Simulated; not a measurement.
# Which axis? Three views of WSi₂

WSi₂ in the hexagonal space group P6₂22, with a = 4.576 Å and c = 6.603 Å. Cell and atoms were relaxed with PBEsol.

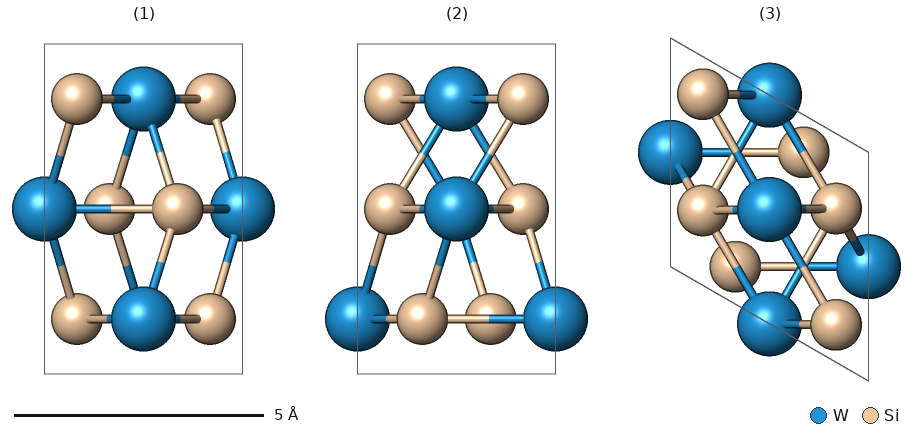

## Read from the plot

1. Which panel looks down c?

## Answers

1. Panel (3). Down c the outline of a hexagonal cell is a rhombus with angles of 60° and 120°, 4.58 Å on a side. The other two show rectangles of 3.96 by 6.60 Å, since a and b make an angle of 120° and so one of them is seen foreshortened.

The structure is taken as given: this run doesn't tell whether it is the form that the compound takes at room conditions.

Cost of the run (cell relaxation, PBEsol, Si2W, 9 atoms, k-mesh 9×9×6, cutoff 420 eV): 37 s of wall time on 4 threads of Arm Neoverse V1, shared host.
